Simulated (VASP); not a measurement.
# NbCrP: cell size against the level of theory, part 2 of 2

Aim: relax NbCrP at several levels and hold each cell against experiment. The start is a computed cell from the Materials Project.

VASP 6.6.1, plane waves and PAW; the level of theory is named at each step.

Still holding for the runs below: The magnetic state follows from one typed start and may not be the lowest. The k-mesh is coarse for a metal.

So far. Step 5 (Relaxation with r2SCAN + rVV10): It ends at 13.56 Å³/atom, -1.4 % from the start, with 0.05 GPa left. The conventional cell has a = 6.260, b = 3.518 and c = 7.386 Å. The largest moment is 1.95 μB. Against plain r2SCAN, the dispersion term moves a by -0.2 %, b by -0.2 % and c by -0.2 %. Step 6 (Relaxation with PBEsol + D3(BJ)): It ends at 12.73 Å³/atom, -7.4 % from the start, with -0.01 GPa left. The conventional cell has a = 6.049, b = 3.519 and c = 7.179 Å.

**7. Relaxation with BLYP + D3(BJ)**

This step: BLYP with D3(BJ), spin-polarised from a ferromagnetic start; plane waves and PAW (Nb_sv, Cr_pv, P) (VASP 6.6.1).

BLYP comes from molecular chemistry and underbinds dense solids.

Input file INCAR:

```
SYSTEM = NbCrP
PREC = Accurate
ENCUT = 520
EDIFF = 1E-06
NELM = 100
ISMEAR = -1
SIGMA = 0.05
LREAL = .FALSE.
ALGO = Normal
GGA = B5
ALDAX = 1
AGGAX = 1
AGGAC = 1
ALDAC = 0
IVDW = 12
VDW_S6 = 1
VDW_S8 = 2.6996
VDW_A1 = 0.4298
VDW_A2 = 4.2359
NBANDS = 87
ISPIN = 2
MAGMOM = 0 0 0 0 3 3 3 3 0 0 0 0
LASPH = .TRUE.
LMAXMIX = 4
LORBIT = 11
LWAVE = .FALSE.
LCHARG = .FALSE.
KPAR = 8
IBRION = 2
NSW = 60
ISIF = 3
EDIFFG = -0.01
```

Input file POSCAR:

```
NbCrP
1.0
    6.2884547106      0.0000000000      0.0000000000
    0.0000000000      3.5360822200      0.0000000000
    0.0000000000      0.0000000000      7.4213666007
Nb Cr P
4 4 4
Direct
    0.5300557600      0.2500000000      0.8267057800
    0.0300557600      0.2500000000      0.6732942200
    0.9699442400      0.7500000000      0.3267057700
    0.4699442400      0.7500000000      0.1732942300
    0.3570215600      0.7500000000      0.5622066200
    0.1429784400      0.2500000000      0.0622066200
    0.8570215600      0.7500000000      0.9377933800
    0.6429784400      0.2500000000      0.4377933800
    0.2699073200      0.2500000000      0.3705804100
    0.7699073200      0.2500000000      0.1294195900
    0.7300926800      0.7500000000      0.6294195900
    0.2300926800      0.7500000000      0.8705804100
```

Input file KPOINTS:

```
Automatic mesh
0
Gamma
4 6 3
0 0 0
```

Potentials, in the order of the species: Nb_sv, Cr_pv and P (PBE family, release 64).

The run is started by

```sh
mpirun -np 8 vasp_std
```

Elapsed: 16 min, on 8 MPI ranks of AMD EPYC 9R45, shared host; peak memory 5.8 GiB.

It ends at 13.11 Å³/atom, -4.7 % from the start, with -0.07 GPa left. The conventional cell has a = 6.187, b = 3.485 and c = 7.296 Å. The largest moment is 1.10 μB.

**8. Relaxation with AM05**

This step: AM05, spin-polarised from a ferromagnetic start; plane waves and PAW (Nb_sv, Cr_pv, P) (VASP 6.6.1).

AM05 is built from the electron gas and the surface model, and does well on lattice constants.

Edit INCAR of step 7 so:

```diff
@@ -9,12 +9,3 @@
 ALGO = Normal
-GGA = B5
-ALDAX = 1
-AGGAX = 1
-AGGAC = 1
-ALDAC = 0
-IVDW = 12
-VDW_S6 = 1
-VDW_S8 = 2.6996
-VDW_A1 = 0.4298
-VDW_A2 = 4.2359
+GGA = AM
 NBANDS = 87
```

POSCAR is that of step 7.

KPOINTS is that of step 7.

The run is started by

```sh
mpirun -np 8 vasp_std
```

Elapsed: 15 min, on 8 MPI ranks; peak memory 5.7 GiB.

It ends at 13.10 Å³/atom, -4.8 % from the start, with -0.07 GPa left. The conventional cell has a = 6.188, b = 3.480 and c = 7.299 Å. The largest moment is 1.02 μB.

**9. The cells as a table**

This step: relaxed cells at several levels; plane waves and PAW (VASP 6.6.1).

No new run; the numbers come from the runs before.

Lengths are those of the conventional cell; cost is the wall time of each run, as given at its step, times its ranks, without the set-up around it. Results by level, by row:

```tsv
level	volume (Å³/atom)	change from the start (%)	a (Å)	b (Å)	c (Å)	largest site moment (μB)	cost (core minutes)
LDA	12.92	-6	6.072	3.547	7.199	0	174
PBEsol	13.19	-4.1	6.194	3.498	7.308	1.122	89.2
r2SCAN	13.64	-0.8	6.273	3.525	7.404	1.982	200
r2SCAN + rVV10	13.56	-1.4	6.26	3.518	7.386	1.954	253
PBEsol + D3(BJ)	12.73	-7.4	6.049	3.519	7.179	0	202
BLYP + D3(BJ)	13.11	-4.7	6.187	3.485	7.296	1.1	130
AM05	13.1	-4.8	6.188	3.48	7.299	1.017	123
```

**10. Results**

| Item | Value |
| --- | --- |
| volume, LDA | 12.92 Å³/atom |
| volume, PBEsol | 13.19 Å³/atom |
| volume, r2SCAN | 13.64 Å³/atom |
| volume, r2SCAN + rVV10 | 13.56 Å³/atom |
| volume, PBEsol + D3(BJ) | 12.73 Å³/atom |
| volume, BLYP + D3(BJ) | 13.11 Å³/atom |
| volume, AM05 | 13.10 Å³/atom |

What this shows: For NbCrP the levels give volumes between 12.73 Å³/atom (PBEsol + D3(BJ)) and 13.64 Å³/atom (r2SCAN), a spread of 7.1 %, while the cost of the finished runs spans a factor of 2.8. Within 1 % of experiment on every length: PBEsol, r2SCAN and r2SCAN + rVV10. The nearest, r2SCAN + rVV10, took 2.8 times the core time of PBEsol and lowers the largest miss from 0.94 to 0.53 %. Thermal and zero-point expansion, often some tenths of a per cent in length, bear on this order: with the measured lengths lowered by an assumed 0.4 % the nearest becomes PBEsol. The costs hold the number of ionic steps as well as the price of the functional. r2SCAN and r2SCAN + rVV10 ended with a moment of the cell far from the others (7.6 and 7.5 against about 4.6 μB), so in another magnetic state, which bears on the volume. LDA and PBEsol + D3(BJ) ended without moments and the others with them, so the comparison mixes magnetic states. Adding rVV10 to r2SCAN changes the volume by -0.6 % (a by -0.2 %, b by -0.2 % and c by -0.2 %). Adding D3(BJ) to PBEsol changes the volume by -3.5 % (a by -2.3 %, b by +0.6 % and c by -1.8 %). Within 0.02 Å all end in space group Pnma; the runs can't lower the symmetry of the start. The k-sampling is coarse for a metal, so the Fermi level, moments, pressures and the shape of the cell carry errors. Only the typed magnetic starts were tried, so the magnetic ground state may differ and with it the other results. The largest site moment differs between levels, from 0.00 μB (LDA) to 1.98 μB (r2SCAN); larger moments and larger volumes go together in magnets, so the two can't be judged apart. Each is a single relaxation on the plane waves of the start cell, so larger changes of volume carry a basis-set error that was not tested here.

Computed beside measured:

```
              quantity  measured             LDA          PBEsol          r2SCAN  r2SCAN + rVV10  PBEsol + D3(BJ)   BLYP + D3(BJ)            AM05
lattice constant a (Å)    6.2275  6.072 (-2.5 %)  6.194 (-0.5 %)  6.273 (+0.7 %)  6.260 (+0.5 %)   6.049 (-2.9 %)  6.187 (-0.7 %)  6.188 (-0.6 %)
lattice constant b (Å)    3.5255  3.547 (+0.6 %)  3.498 (-0.8 %)  3.525 (-0.0 %)  3.518 (-0.2 %)   3.519 (-0.2 %)  3.485 (-1.1 %)  3.480 (-1.3 %)
lattice constant c (Å)    7.3775  7.199 (-2.4 %)  7.308 (-0.9 %)  7.404 (+0.4 %)  7.386 (+0.1 %)   7.179 (-2.7 %)  7.296 (-1.1 %)  7.299 (-1.1 %)
```

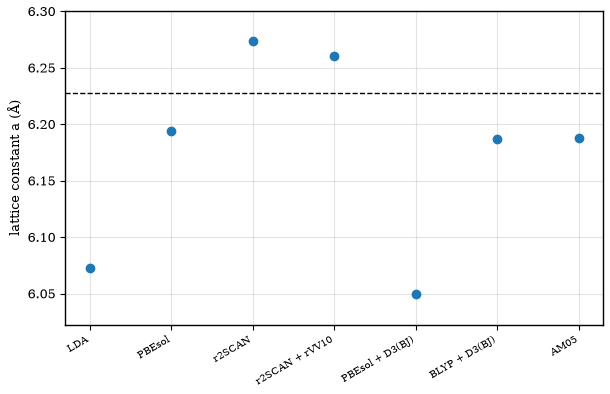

The lattice constant a by level; the dashed line is the measured value.

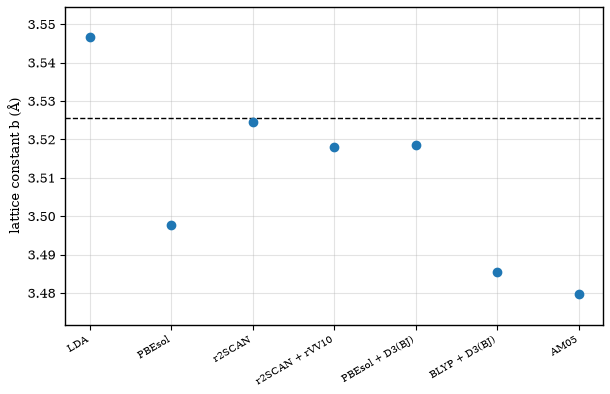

The lattice constant b by level; the dashed line is the measured value.

Measured values from arxiv:2011.03229 (2020).

**Verdict.** For the lattice constant a, of the levels listed nearest comes r2SCAN + rVV10 (+0.5 %) and farthest PBEsol + D3(BJ) (-2.9 %). For the lattice constant b, of the levels listed nearest comes r2SCAN (-0.0 %) and farthest AM05 (-1.3 %). For the lattice constant c, of the levels listed nearest comes r2SCAN + rVV10 (+0.1 %) and farthest PBEsol + D3(BJ) (-2.7 %). The magnetic state of these runs (an ordered one) need not be that of the sample, so the match is not graded. Zero-point motion and thermal expansion (measured at up to 300 K) are not in the computed lattice constants.

[Lines on the potential files, build, host, timing and source positions are cut from VASP's logs without a mark.]

[Logs are printed without paths, hosts, clocks, repeated set-up lines and the standing remarks that a program may print on its own settings, such as how far it seeks lower states.]

[Hosts, paths, dates, database ids (printed as entryN), source tags and the programs' standing remarks are cut or masked in the printed files.]

[A measured line is paired with the nearest computed mode of its activity, which favours agreement.]

[In band tables of VASP the shares of atoms and orbitals are scaled to a sum of 1 inside the atoms' spheres.]
